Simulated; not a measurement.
C8H (charge +1): geometry relaxation (part 1 of 3)

System: C8H (defect cell, 9 atoms in the cell, total charge +1).
Method: DFT LDA+D3(BJ), scalar-relativistic, plane waves, PAW, PAW set soft_1, no spin polarisation.

The structure derives from an entry of the Crystallography Open Database. Figures and captions count atoms from 1; the log counts them from 0 in places.

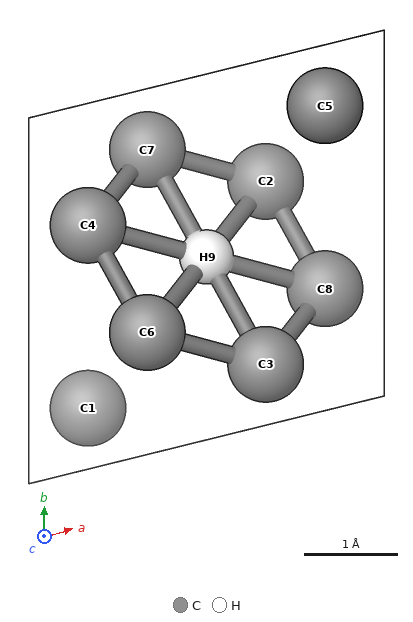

Fig. 1: The structure as given in the input (ball-and-stick view of the cell of the calculation, along the c axis; atoms are numbered from 1 in the order of the input).

Input
```yaml
crystal:
  lattice:
    - [-2.4450664471, -1.4116597714, 3.0812418551]
    - [2.4450664471, -1.4116597714, 3.0812418551]
    - [0.0, 2.8233195428, 3.0812418551]
  atoms:
    - { symbol: C, position: [0.1665065025, 0.1665065025, 0.1665065025] }
    - { symbol: C, position: [0.6665065025, 0.6665065025, 0.1665065025] }
    - { symbol: C, position: [0.6665065025, 0.1665065025, 0.6665065025] }
    - { symbol: C, position: [0.1665065025, 0.6665065025, 0.6665065025] }
    - { symbol: C, position: [0.8334934975, 0.8334934975, 0.8334934975] }
    - { symbol: C, position: [0.3334934975, 0.3334934975, 0.8334934975] }
    - { symbol: C, position: [0.3334934975, 0.8334934975, 0.3334934975] }
    - { symbol: C, position: [0.8334934975, 0.3334934975, 0.3334934975] }
    - { symbol: H, position: [1.5001601642, 0.5001601642, 0.5001601642] }
total_charge: 1
basis:
  ecutwfc: 420
kpoints:
  mp_grid: { grid: [6, 6, 6] }
hamiltonian:
  xc: lda
  pseudopotentials: { kind: paw, paw: { folder: soft_1 } }
  dispersion: d3bj
scf:
  occupations: { method: gaussian, width: 0.05 }
output:
  forces: true
  stress: true
  eigenvalues: true
  write_density: true
  write_potential: true
  elf: true
  volumetric_format: npy
relax:
  adjacent_minimum: "off"
  f_tol: 0.03
  max_steps: 40
```

Run on 4 threads of Arm Neoverse N1, 98 GiB of memory available, shared host.

Launch command:
```bash
dft run input.yaml --threads 4 --pin off --max-ram 8192MiB --backend cpu --events-out ev --progress --plain --runs-dir out
```

What the program printed
```
Warning: [file] the record states the generating functional pbe (its physics header spells it `PBE`), which answers neither for hamiltonian.xc's functional nor for the lda family's — results may be inconsistent (PPs are generated against a specific XC)
Warning: [file] the record states the generating functional pbe (its physics header spells it `PBE`), which answers neither for hamiltonian.xc's functional nor for the lda family's — results may be inconsistent (PPs are generated against a specific XC)
Warning: the engine holds no damping parameters fitted to this dispersion correction and functional, so the run takes those fitted to pbe (hamiltonian.dispersion, under Limitations)
Warning: output.stress: scf.convergence.dr2_threshold = 1e-7 eV (the SCF's general default) is looser than the 9e-10 eV advised for a printed stress (1e-10 eV for each atom of the cell: 9). What an SCF threshold leaves in a stress goes as its square root, and in the free energy as the threshold itself, and one threshold admits the most on a small cell: of the crystals measured, under no hybrid functional and no lock of the moments, on runs that ended without the residual-converged pass, on stresses that held no estimate of that error, the worst erred by over 100 MPa in a component at 1e-7 eV an atom and by under 5 at 1e-10. Every solve of this run answers to scf.convergence.dr2_threshold, and the tensor of one is reported: a single SCF on the reported geometry and on this run's grids (its basis.xc_grid and basis.ecutrho_ratio typed), with scf.convergence.dr2_threshold at 9e-10 eV or tighter, prints it and tightens no other solve. Else set scf.convergence.dr2_threshold to 9e-10 eV or tighter. The threshold is an SCF's pass mark: one that does not reach it within its budget of iterations ends unconverged, or closes short of it on a stop that the run arms, and scf.convergence.dr2_threshold's page says what that costs each kind of run
Engine: dft, aarch64-unknown-linux-gnu
Pseudopotentials: kind: paw
Pseudopotential: C, paw, valence charge 4, recommended cutoff 420 eV (normal), [file]
Pseudopotential: H, paw, valence charge 1, recommended cutoff 420 eV (normal), [file]
Functional definition: SPW92
  exchange = slater_x
  correlation = pw_c
Crystal: 9 atoms, lattice volume = 63.811 Å³
Basis set: ecut = 420 eV, 1241 PW (Γ)
Bands: 25, of which v1, the nominal top of the filled ones, is band 16 counted from 1 (15 counted from 0)
Symmetry: 6 space group operations
Space group: R3m (ITA 160), of the structure as read, at distance tolerance 4.0e-5 Å
k-points: 32 of 216 (time reversal used)
Non-local potential: C, projectors of the file, l = 0: 2, l = 1: 2, l = 2: 1
Non-local potential: H, projectors of the file, l = 0: 2, l = 1: 1
PAW form: soft (Blöchl's): semilocal exchange-correlation on the pseudo side does not see the compensation charge
PAW frozen core: C, regenerated for the run's functional, and the local potential with it (the file was generated under x = pbe(κ = 0.804, μ = 0.2195149727645171), c = pbe(β = 0.06672455060314922))
PAW one-centre angular grid: C, 110 points (default); XC on 64 Gauss nodes
PAW one-centre angular grid: H, 110 points (default); XC on 64 Gauss nodes
Initial density: superposition of atomic densities (chi_scale 0.1, normalization cell, long waves kept (reshape's long-wave potential 0.03 eV rms))
Initial wavefunctions: pseudopotential atomic-orbital guess
Functional: x = slater, c = lda
SCF iter   1: F=—  HF=-1970.683573 eV  |F-HF|=—  |Δ(HF+E_count)|=         —  Δρ=1.49e-1  dr2=1.27e1  ethr=3.10e-3  ⟨swp⟩=6.1  Hψ=3806  notcnv=0  defer=3
preconditioner: auto → none  [insulator: Δε(μ)=0.780 eV  Ē_g=16.701 eV  σ=0.050 eV  W_gap=1.00  n_scr=14 (ndim 8)  ℏωp=26.3 eV  f_vac=0.000  D(μ)=0.00/eV (n_scr^D=0)  ε∞_Penn≈3.5]
SCF iter   2: F=—  HF=-1965.184032 eV  |F-HF|=—  |Δ(HF+E_count)|=    5.50e0  Δρ=5.39e-2  dr2=1.43e0  ethr=3.10e-3  ⟨swp⟩=3.0  Hψ=1858  notcnv=0  defer=137
SCF iter   3: F=—  HF=-1964.559780 eV  |F-HF|=—  |Δ(HF+E_count)|=   6.24e-1  Δρ=6.49e-3  dr2=8.73e-3  ethr=3.10e-3  ⟨swp⟩=2.1  Hψ=1663  notcnv=0  defer=135
SCF iter   4: F=—  HF=-1964.558985 eV  |F-HF|=—  |Δ(HF+E_count)|=   7.95e-4  Δρ=7.18e-4  dr2=4.58e-4  ethr=2.73e-5  ⟨swp⟩=2.2  Hψ=1374  notcnv=0  defer=135
SCF iter   5: F=—  HF=-1964.558827 eV  |F-HF|=—  |Δ(HF+E_count)|=   1.57e-4  Δρ=1.30e-4  dr2=1.20e-5  ethr=1.43e-6  ⟨swp⟩=2.2  Hψ=1143  notcnv=0  defer=135
SCF iter   6: F=-1964.558824 eV  HF=-1964.558824 eV  |F-HF|=5.16e-8  |Δ(HF+E_count)|=   3.45e-6  Δρ=2.83e-5  dr2=2.06e-7  ethr=3.76e-8  ⟨swp⟩=17.9  Hψ=7641  notcnv=0
SCF 1 converged in 6 iterations: F = -1964.558824 eV  dr2 = 2.06e-7
  Residual-converged pass: ⟨swp⟩=1.0  Hψ=928  notcnv=0  max |occ|·‖R‖ = 6.9e-9 eV (tolerance 1.0e-8 eV)  dr2=2.06e-7  dr2_onsite=1.32e-8  max |Δocc| = 5.4e-53
  greatest PAW one-centre occupation: 0.664 electrons in one spin orbital (limit 2), on the C atom at site 3 (counted from 0), in its partial waves of l = 0
relax step   1: F+E_penalty+E_count = -1964.55882395 eV  Δ(F+E_penalty+E_count) = +0.000e0 eV  max|allowed force component| = 1.754e0 eV/Å  Δτ_max = 0.0000 Å  (6 SCF iters, dr2 threshold 2.25e-5 eV, accepted)
Initial density: handed on by an earlier stage of this run
Initial wavefunctions: those handed on with the density
iter 1 solved again at ethr=1.48e-4 eV; its pass at ethr=3.10e-3 eV (dr2=4.74e-2 eV) is discarded
SCF iter   1: F=—  HF=-1964.662675 eV  |F-HF|=—  |Δ(HF+E_count)|=         —  Δρ=7.11e-3  dr2=4.43e-2  ethr=1.48e-4  ⟨swp⟩=1.2  Hψ=2519  notcnv=0  defer=135
preconditioner: auto → none  [insulator: Δε(μ)=0.989 eV  Ē_g=16.030 eV  σ=0.050 eV  W_gap=1.00  n_scr=14 (ndim 8)  ℏωp=26.3 eV  f_vac=0.000  D(μ)=0.00/eV (n_scr^D=0)  ε∞_Penn≈3.7]
SCF iter   2: F=—  HF=-1964.648510 eV  |F-HF|=—  |Δ(HF+E_count)|=   1.42e-2  Δρ=2.13e-3  dr2=2.17e-3  ethr=1.38e-4  ⟨swp⟩=2.0  Hψ=1120  notcnv=0  defer=135
SCF iter   3: F=—  HF=-1964.647924 eV  |F-HF|=—  |Δ(HF+E_count)|=   5.86e-4  Δρ=4.61e-4  dr2=5.62e-5  ethr=6.79e-6  ⟨swp⟩=2.3  Hψ=1161  notcnv=0  defer=135
iter 4 did not close the SCF: its close was put off for the readings that it lacked (scf_convergence_deferred on its scf_iter line)
SCF iter   4: F=-1964.647918 eV  HF=-1964.647919 eV  |F-HF|=8.83e-7  |Δ(HF+E_count)|=   5.32e-6  Δρ=5.72e-5  dr2=1.52e-6  ethr=1.75e-7  ⟨swp⟩=2.6  Hψ=1174  notcnv=0  defer=135
iter 5 did not close the SCF: its close was put off for the readings that it lacked (scf_convergence_deferred on its scf_iter line)
SCF iter   5: F=-1964.647919 eV  HF=-1964.647919 eV  |F-HF|=6.28e-9  |Δ(HF+E_count)|=   3.22e-7  Δρ=1.21e-5  dr2=2.87e-8  ethr=4.74e-9  ⟨swp⟩=2.4  Hψ=1125  notcnv=0  defer=135
SCF iter   6: F=-1964.647919 eV  HF=-1964.647919 eV  |F-HF|=1.10e-9  |Δ(HF+E_count)|=   1.12e-8  Δρ=1.78e-6  dr2=1.57e-9  ethr=8.96e-11  ⟨swp⟩=13.2  Hψ=5778  notcnv=0
SCF 2 converged in 6 iterations: F = -1964.647919 eV  dr2 = 1.57e-9
[... from here on the iterations of each SCF are left out, up to the last one ...]
relax step   2: F+E_penalty+E_count = -1964.64791877 eV  Δ(F+E_penalty+E_count) = -8.909e-2 eV  max|allowed force component| = 6.552e-1 eV/Å  Δτ_max = 0.0123 Å  (6 SCF iters, dr2 threshold 1.00e-4 eV, accepted)
preconditioner: auto → none  [insulator: Δε(μ)=0.990 eV  Ē_g=16.003 eV  σ=0.050 eV  W_gap=1.00  n_scr=14 (ndim 8)  ℏωp=26.3 eV  f_vac=0.000  D(μ)=0.00/eV (n_scr^D=0)  ε∞_Penn≈3.7]
SCF 3 converged in 6 iterations: F = -1964.662360 eV  dr2 = 3.52e-9
relax step   3: F+E_penalty+E_count = -1964.66235986 eV  Δ(F+E_penalty+E_count) = -1.444e-2 eV  max|allowed force component| = 2.786e-2 eV/Å  Δτ_max = 0.0074 Å  (6 SCF iters, dr2 threshold 2.68e-5 eV, accepted)
preconditioner: auto → none  [insulator: Δε(μ)=0.990 eV  Ē_g=15.998 eV  σ=0.050 eV  W_gap=1.00  n_scr=14 (ndim 8)  ℏωp=26.3 eV  f_vac=0.000  D(μ)=0.00/eV (n_scr^D=0)  ε∞_Penn≈3.7]
SCF 4 converged in 6 iterations: F = -1964.662360 eV  dr2 = 3.47e-15
relax step   4: F+E_penalty+E_count = -1964.66235987 eV  Δ(F+E_penalty+E_count) = -1.669e-9 eV  max|allowed force component| = 2.786e-2 eV/Å  Δτ_max = 0.0000 Å  (6 SCF iters, accepted)
SCF 5 converged in 6 iterations: F = -1964.662422 eV  dr2 = 2.98e-13
relax step   5: F+E_penalty+E_count = -1964.66242225 eV  Δ(F+E_penalty+E_count) = -6.238e-5 eV  max|allowed force component| = 4.121e-2 eV/Å  Δτ_max = 0.0016 Å  (6 SCF iters, accepted)
preconditioner: auto → none  [insulator: Δε(μ)=0.989 eV  Ē_g=15.998 eV  σ=0.050 eV  W_gap=1.00  n_scr=14 (ndim 8)  ℏωp=26.3 eV  f_vac=0.000  D(μ)=0.00/eV (n_scr^D=0)  ε∞_Penn≈3.7]
SCF 6 converged in 6 iterations: F = -1964.662828 eV  dr2 = 3.76e-12
relax step   6: F+E_penalty+E_count = -1964.66282846 eV  Δ(F+E_penalty+E_count) = -4.062e-4 eV  max|allowed force component| = 9.040e-2 eV/Å  Δτ_max = 0.0050 Å  (6 SCF iters, dr2 threshold 1.70e-6 eV, accepted)
SCF 7 converged in 6 iterations: F = -1964.667204 eV  dr2 = 5.54e-11
relax step   7: F+E_penalty+E_count = -1964.66720372 eV  Δ(F+E_penalty+E_count) = -4.375e-3 eV  max|allowed force component| = 2.716e-1 eV/Å  Δτ_max = 0.0213 Å  (6 SCF iters, dr2 threshold 8.17e-6 eV, accepted)
preconditioner: auto → none  [insulator: Δε(μ)=0.989 eV  Ē_g=15.996 eV  σ=0.050 eV  W_gap=1.00  n_scr=14 (ndim 8)  ℏωp=26.3 eV  f_vac=0.000  D(μ)=0.00/eV (n_scr^D=0)  ε∞_Penn≈3.7]
SCF 8 converged in 6 iterations: F = -1964.688130 eV  dr2 = 1.82e-10
relax step   8: F+E_penalty+E_count = -1964.68812984 eV  Δ(F+E_penalty+E_count) = -2.093e-2 eV  max|allowed force component| = 6.172e-1 eV/Å  Δτ_max = 0.0412 Å  (6 SCF iters, dr2 threshold 7.38e-5 eV, accepted)
preconditioner: auto → none  [insulator: Δε(μ)=0.934 eV  Ē_g=15.969 eV  σ=0.050 eV  W_gap=1.00  n_scr=14 (ndim 8)  ℏωp=26.3 eV  f_vac=0.000  D(μ)=0.00/eV (n_scr^D=0)  ε∞_Penn≈3.7]
SCF 9 converged in 6 iterations: F = -1964.898220 eV  dr2 = 1.24e-9
relax step   9: F+E_penalty+E_count = -1964.89822047 eV  Δ(F+E_penalty+E_count) = -2.101e-1 eV  max|allowed force component| = 1.704e0 eV/Å  Δτ_max = 0.1524 Å  (6 SCF iters, dr2 threshold 1.00e-4 eV, accepted)
preconditioner: auto → none  [insulator: Δε(μ)=0.221 eV  Ē_g=15.867 eV  σ=0.050 eV  W_gap=1.00  n_scr=14 (ndim 8)  ℏωp=26.3 eV  f_vac=0.000  D(μ)=0.00/eV (n_scr^D=0)  ε∞_Penn≈3.7]
SCF 10 converged in 6 iterations: F = -1965.412582 eV  dr2 = 9.96e-9
relax step  10: F+E_penalty+E_count = -1965.41258206 eV  Δ(F+E_penalty+E_count) = -5.144e-1 eV  max|allowed force component| = 2.352e0 eV/Å  Δτ_max = 0.1950 Å  (6 SCF iters, dr2 threshold 1.00e-4 eV, accepted)
preconditioner: auto → none  [insulator: Δε(μ)=0.272 eV  Ē_g=15.710 eV  σ=0.050 eV  W_gap=0.84  n_scr=14 (ndim 8)  ℏωp=26.3 eV  f_vac=0.000  D(μ)=0.42/eV (n_scr^D=0)  ε∞_Penn≈3.8]
SCF 11 converged in 6 iterations: F = -1965.911735 eV  dr2 = 1.69e-8
relax step  11: F+E_penalty+E_count = -1965.91173466 eV  Δ(F+E_penalty+E_count) = -4.992e-1 eV  max|allowed force component| = 1.893e0 eV/Å  Δτ_max = 0.1950 Å  (6 SCF iters, dr2 threshold 1.00e-4 eV, accepted)
preconditioner: auto → Kerker (q_TF=auto, 2.432 Å⁻¹)  [metal: Δε(μ)=0.043 eV  Ē_g=15.599 eV  σ=0.050 eV  W_gap=0.39  n_scr=14 (ndim 8)  ℏωp=26.3 eV  f_vac=0.000  D(μ)=1.23/eV (n_scr^D=6)]
SCF 12 converged in 5 iterations: F = -1966.270991 eV  dr2 = 5.38e-6
  Residual-converged pass: ⟨swp⟩=1.0  Hψ=929  notcnv=0  max |occ|·‖R‖ = 6.9e-9 eV (tolerance 1.0e-8 eV)  dr2=5.38e-6  dr2_onsite=1.58e-7  max |Δocc| = 8.5e-11
relax step  12: F+E_penalty+E_count = -1966.27099124 eV  Δ(F+E_penalty+E_count) = -3.593e-1 eV  max|allowed force component| = 1.319e0 eV/Å  Δτ_max = 0.1911 Å  (5 SCF iters, dr2 threshold 1.00e-4 eV, accepted)
preconditioner: auto → Kerker (q_TF=auto, 2.432 Å⁻¹)  [metal: Δε(μ)=0.011 eV  Ē_g=15.539 eV  σ=0.050 eV  W_gap=0.13  n_scr=14 (ndim 8)  ℏωp=26.3 eV  f_vac=0.000  D(μ)=2.23/eV (n_scr^D=14)]
SCF 13 converged in 6 iterations: F = -1966.540758 eV  dr2 = 1.65e-6
relax step  13: F+E_penalty+E_count = -1966.54075782 eV  Δ(F+E_penalty+E_count) = -2.698e-1 eV  max|allowed force component| = 1.002e0 eV/Å  Δτ_max = 0.1950 Å  (6 SCF iters, dr2 threshold 1.00e-4 eV, accepted)
preconditioner: auto → Kerker (q_TF=auto, 2.432 Å⁻¹)  [metal: Δε(μ)=0.019 eV  Ē_g=15.555 eV  σ=0.050 eV  W_gap=0.21  n_scr=14 (ndim 8)  ℏωp=26.3 eV  f_vac=0.000  D(μ)=2.83/eV (n_scr^D=20)]
SCF 14 converged in 6 iterations: F = -1966.890037 eV  dr2 = 4.71e-6
  Residual-converged pass: ⟨swp⟩=1.0  Hψ=928  notcnv=0  max |occ|·‖R‖ = 7.0e-9 eV (tolerance 1.0e-8 eV)  dr2=4.71e-6  dr2_onsite=1.04e-7  max |Δocc| = 1.7e-10
relax step  14: F+E_penalty+E_count = -1966.89003686 eV  Δ(F+E_penalty+E_count) = -3.493e-1 eV  max|allowed force component| = 1.729e0 eV/Å  Δτ_max = 0.1951 Å  (6 SCF iters, dr2 threshold 1.00e-4 eV, accepted)
preconditioner: auto → none  [insulator: Δε(μ)=0.379 eV  Ē_g=15.672 eV  σ=0.050 eV  W_gap=0.92  n_scr=14 (ndim 8)  ℏωp=26.3 eV  f_vac=0.000  D(μ)=0.48/eV (n_scr^D=0)  ε∞_Penn≈3.8]
SCF 15 converged in 6 iterations: F = -1967.368028 eV  dr2 = 2.09e-8
relax step  15: F+E_penalty+E_count = -1967.36802831 eV  Δ(F+E_penalty+E_count) = -4.780e-1 eV  max|allowed force component| = 2.064e0 eV/Å  Δτ_max = 0.1945 Å  (6 SCF iters, dr2 threshold 1.00e-4 eV, accepted)
preconditioner: auto → none  [insulator: Δε(μ)=0.465 eV  Ē_g=15.905 eV  σ=0.050 eV  W_gap=1.00  n_scr=14 (ndim 8)  ℏωp=26.3 eV  f_vac=0.000  D(μ)=0.00/eV (n_scr^D=0)  ε∞_Penn≈3.7]
SCF 16 converged in 6 iterations: F = -1967.692052 eV  dr2 = 5.70e-8
relax step  16: F+E_penalty+E_count = -1967.69205190 eV  Δ(F+E_penalty+E_count) = -3.240e-1 eV  max|allowed force component| = 1.468e0 eV/Å  Δτ_max = 0.1946 Å  (6 SCF iters, dr2 threshold 1.00e-4 eV, accepted)
preconditioner: auto → none  [insulator: Δε(μ)=0.311 eV  Ē_g=15.870 eV  σ=0.050 eV  W_gap=1.00  n_scr=14 (ndim 8)  ℏωp=26.3 eV  f_vac=0.000  D(μ)=0.00/eV (n_scr^D=0)  ε∞_Penn≈3.7]
SCF 17 converged in 6 iterations: F = -1967.723945 eV  dr2 = 1.55e-8
```

Timing: the LDA+D3(BJ) relaxation behind this (9 atoms in its input) took 63 s on 4 threads of Arm Neoverse N1. The machine was shared with other jobs. The program was a development build.
